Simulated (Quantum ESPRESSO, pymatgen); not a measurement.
# The cell of Ba₂CaMoO₆ by six functionals, against the measured one

Ba₂CaMoO₆ (space group Fm3̄m, No. 225), a = 8.380 Å, as measured (doi:10.1016/j.jssc.2011.11.007). The cell and the atoms were relaxed at zero pressure with six functionals in Quantum ESPRESSO.

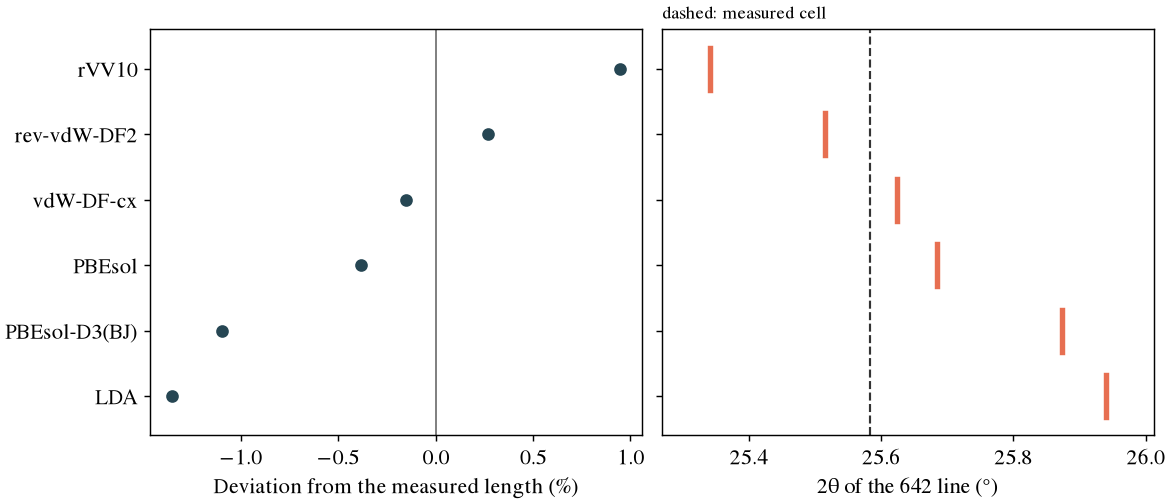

vdW-DF-cx comes closest to the measured volume (−0.5 %); LDA gives the smallest cell (−4.0 %) and rVV10 the largest (+2.9 %). The dispersion correction in PBEsol-D3(BJ) makes the cell's volume 2.1 % smaller than with PBEsol alone. In a powder pattern that matters: with X-rays of 0.4959 Å the (642) line stands at 25.58° for the measured cell and between 25.34° and 25.94° for the computed ones, a smaller cell giving the larger angle. The computed cells leave out thermal expansion and zero-point motion, which usually make a real cell slightly larger; the temperature of the measurement isn't recorded.

| functional | a (Å) | volume (%) |
| --- | --- | --- |
| measured | 8.380 |  |
| LDA | 8.267 | −4.0 |
| PBEsol-D3(BJ) | 8.288 | −3.3 |
| PBEsol | 8.348 | −1.1 |
| vdW-DF-cx | 8.367 | −0.5 |
| rev-vdW-DF2 | 8.403 | +0.8 |
| rVV10 | 8.459 | +2.9 |

Wall times of the underlying runs (Ba2CaMoO6), on shared hosts:

| program | run | level | atoms | k-mesh | cutoff | hardware | wall time |
| --- | --- | --- | --- | --- | --- | --- | --- |
| pymatgen | X-ray powder pattern | – | – | – | – | 4 threads of Arm Neoverse N1 | 2.6 s |
| Quantum ESPRESSO's pw.x | cell relaxation | PBEsol | 10 | 6×6×6 | 544.2 eV | 4 MPI ranks of Arm Neoverse N1 | 3.7 min |
| Quantum ESPRESSO's pw.x | cell relaxation | LDA | 10 | 6×6×6 | 544.2 eV | 4 MPI ranks of Arm Neoverse N1 | 4.2 min |
| Quantum ESPRESSO's pw.x | cell relaxation | PBEsol-D3(BJ) | 10 | 6×6×6 | 544.2 eV | 4 MPI ranks of Arm Neoverse N1 | 3.8 min |
| Quantum ESPRESSO's pw.x | cell relaxation | vdW-DF-cx | 10 | 6×6×6 | 544.2 eV | 4 MPI ranks of Arm Neoverse N1 | 5.2 min |
| Quantum ESPRESSO's pw.x | cell relaxation | rVV10 | 10 | 6×6×6 | 544.2 eV | 4 MPI ranks of Arm Neoverse N1 | 6 min |
| Quantum ESPRESSO's pw.x | cell relaxation | rev-vdW-DF2 | 10 | 6×6×6 | 544.2 eV | 4 MPI ranks of Arm Neoverse N1 | 5.8 min |

[This study's Quantum ESPRESSO runs used version 7.5.]
